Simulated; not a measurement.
# The first electron to leave W⁸⁺

W⁸⁺ stands in [Kr] 4d10 4f13 5s2 5p5. From which sub-shell is an electron easiest to take? Each removal is a run of its own. The parent's configuration is the lowest that an earlier search found at this level.

The numbers are computed with a radial shooting solver on a logarithmic mesh, Libxc functionals (scalar-relativistic Kohn-Sham, PBEsol, spin-polarised, spherical densities, finite nucleus; open shells are filled with parallel spins first), except any that are marked as measured or tabulated.

5 further runs of the same task are left out: 5 set aside as unsound or not needed.

## (1) What is computed

| Property | Result |
| --- | --- |
| element | tungsten (Z = 74) |
| charge | +8 |
| electrons | 66 |
| configuration | [Kr] 4d10 4f13 5s2 5p5 |
| nuclear rms radius | 5.3658 fm |

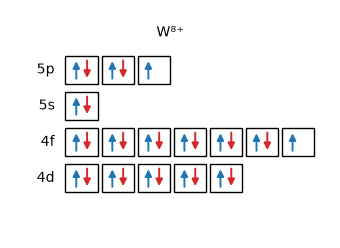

The shells outside the core, filled by Hund's rule for the drawing.

In the logs a row gives level, spin channel, occupation and eigenvalue; Etot, Ekin, Encl (electron-nucleus), Eh (Hartree) and Exc are energies, all in hartree; err is the last residual, it the number of iterations.

## (2) The parent, W⁸⁺

From an earlier run at this level the parent has E = -16117.971575 hartree and these outer levels (eV):

```
  level  occupation  energy (eV)
  4d up           5      -366.29
4d down           5      -365.03
  5s up           1      -196.55
5s down           1      -194.94
  4f up           7      -159.77
4f down           6      -158.40
  5p up           3      -156.59
5p down           2      -155.04
```

## (3) Remove 5p: [Kr] 4d10 4f13 5s2 5p4

The run's settings:

```text
Z 74
configuration [Kr] 4d10 4f13 5s2 5p4
relativity scalar-relativistic
functional pbe_sol,pbe_sol
spin polarised
nucleus finite rms 5.3658 fm
c 137.035999084
```

Log:

```text
1s      1   1.0000       -2557.68836421
2s      1   1.0000        -446.16104514
2p      1   3.0000        -391.04883540
3s      1   1.0000        -107.07733208
3p      1   3.0000         -90.74868382
3d      1   5.0000         -71.92934527
4s      1   1.0000         -26.48207759
4p      1   3.0000         -21.10856698
4d      1   5.0000         -14.28967276
4f      1   7.0000          -6.69243992
5s      1   1.0000          -7.99137625
5p      1   3.0000          -6.49187166
1s      2   1.0000       -2557.67875614
2s      2   1.0000        -446.15494852
2p      2   3.0000        -391.04017703
3s      2   1.0000        -107.04836110
3p      2   3.0000         -90.71870460
3d      2   5.0000         -71.90481910
4s      2   1.0000         -26.42919473
4p      2   3.0000         -21.05597714
4d      2   5.0000         -14.23486249
4f      2   6.0000          -6.62780664
5s      2   1.0000          -7.88059813
5p      2   1.0000          -6.37938735
Etot -16111.93733424504
Ekin 17747.804189610386
Encl -39476.12357801119
Eh 5929.020952099853
Exc -312.6388979440908
err 4.259834110499682e-09
it 15
```

E − E(parent) = 164.20 eV.

## (4) Remove 4f: [Kr] 4d10 4f12 5s2 5p5

The run's settings:

```text
Z 74
configuration [Kr] 4d10 4f12 5s2 5p5
relativity scalar-relativistic
functional pbe_sol,pbe_sol
spin polarised
nucleus finite rms 5.3658 fm
c 137.035999084
```

Log:

```text
1s      1   1.0000       -2557.99990009
2s      1   1.0000        -446.53394216
2p      1   3.0000        -391.41361754
3s      1   1.0000        -107.52784506
3p      1   3.0000         -91.19762890
3d      1   5.0000         -72.37088522
4s      1   1.0000         -26.88062402
4p      1   3.0000         -21.49062929
4d      1   5.0000         -14.65324048
4f      1   7.0000          -7.02970602
5s      1   1.0000          -8.10966651
5p      1   3.0000          -6.58191334
1s      2   1.0000       -2557.99497889
2s      2   1.0000        -446.52934278
2p      2   3.0000        -391.40805332
3s      2   1.0000        -107.47643782
3p      2   3.0000         -91.14550381
3d      2   5.0000         -72.33006936
4s      2   1.0000         -26.78871731
4p      2   3.0000         -21.40105260
4d      2   5.0000         -14.56447746
4f      2   5.0000          -6.93785516
5s      2   1.0000          -8.03208995
5p      2   2.0000          -6.50996526
Etot -16111.595966293222
Ekin 17748.0251817201
Encl -39453.80872893157
Eh 5906.191476949598
Exc -312.003896031345
err 1.9988054930605493e-09
it 15
```

E − E(parent) = 173.49 eV.

## (5) Remove 5s: [Kr] 4d10 4f13 5s1 5p5

The run's settings:

```text
Z 74
configuration [Kr] 4d10 4f13 5s1 5p5
relativity scalar-relativistic
functional pbe_sol,pbe_sol
spin polarised
nucleus finite rms 5.3658 fm
c 137.035999084
```

Log:

```text
1s      1   1.0000       -2557.75266804
2s      1   1.0000        -446.22354341
2p      1   3.0000        -391.10989445
3s      1   1.0000        -107.13917000
3p      1   3.0000         -90.81022525
3d      1   5.0000         -71.99113452
4s      1   1.0000         -26.54487621
4p      1   3.0000         -21.17133395
4d      1   5.0000         -14.35202868
4f      1   7.0000          -6.75185345
5s      1   1.0000          -8.03010945
5p      1   3.0000          -6.52325594
1s      2   1.0000       -2557.74110944
2s      2   1.0000        -446.21590838
2p      2   3.0000        -391.10111547
3s      2   1.0000        -107.10889932
3p      2   3.0000         -90.77931821
3d      2   5.0000         -71.96575019
4s      2   1.0000         -26.49002578
4p      2   3.0000         -21.11618544
4d      2   5.0000         -14.29358635
4f      2   6.0000          -6.68299192
5s      2   0.0000          -7.91758674
5p      2   2.0000          -6.41441737
Etot -16110.435316643652
Ekin 17745.648687300316
Encl -39468.769641158106
Eh 5925.218818894149
Exc -312.5331816800118
err 3.190040126617794e-09
it 15
```

E − E(parent) = 205.07 eV.

## (6) Remove 4d: [Kr] 4d9 4f13 5s2 5p5

The run's settings:

```text
Z 74
configuration [Kr] 4d9 4f13 5s2 5p5
relativity scalar-relativistic
functional pbe_sol,pbe_sol
spin polarised
nucleus finite rms 5.3658 fm
c 137.035999084
```

Log:

```text
1s      1   1.0000       -2558.28578819
2s      1   1.0000        -446.78947507
2p      1   3.0000        -391.67747958
3s      1   1.0000        -107.60057915
3p      1   3.0000         -91.27293187
3d      1   5.0000         -72.47268914
4s      1   1.0000         -26.93338212
4p      1   3.0000         -21.54258558
4d      1   5.0000         -14.70385591
4f      1   7.0000          -7.06221784
5s      1   1.0000          -8.12012730
5p      1   3.0000          -6.58970691
1s      2   1.0000       -2558.28003979
2s      2   1.0000        -446.75901277
2p      2   3.0000        -391.65061522
3s      2   1.0000        -107.55968988
3p      2   3.0000         -91.23021884
3d      2   5.0000         -72.42828220
4s      2   1.0000         -26.83127544
4p      2   3.0000         -21.44285254
4d      2   4.0000         -14.60566650
4f      2   6.0000          -6.96930086
5s      2   1.0000          -8.04828539
5p      2   2.0000          -6.52278929
Etot -16103.978786217149
Ekin 17740.158103543043
Encl -39433.03708548849
Eh 5900.6128781468215
Exc -311.7126824185233
err 2.3823495580254887e-09
it 15
```

E − E(parent) = 380.76 eV.

## (7) All runs together

```
     case     final configuration  Δ-SCF (eV)  −ε of the level emptied (eV)
remove 5p  [Kr] 4d10 4f13 5s2 5p4      164.20                        155.04
remove 4f  [Kr] 4d10 4f12 5s2 5p5      173.49                        158.40
remove 5s  [Kr] 4d10 4f13 5s1 5p5      205.07                        194.94
remove 4d   [Kr] 4d9 4f13 5s2 5p5      380.76                        365.03
```

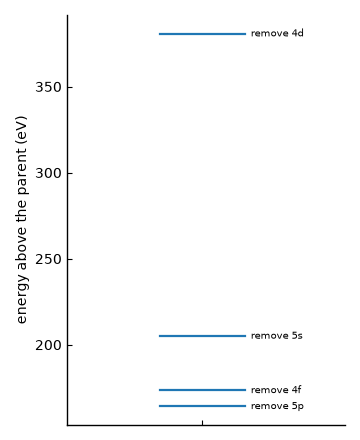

Cost of each removal (blue) and rearrangement (red).

What this shows: Removal from 5p costs least (164.20 eV), ahead of 4f (173.49 eV). 5p is also the highest occupied level of the parent. NIST lists 160 eV (semi-empirical); its ground configuration differs from the one found lowest here for the parent and the ion. Open shells are spherical and high-spin; term and fine-structure splittings are not resolved. Spin-orbit splitting is averaged out at the scalar-relativistic level.

Run times: 5 timed runs behind this needed 0.31 to 0.32 s of wall time each (median 0.32 s), on one thread (processor not recorded).
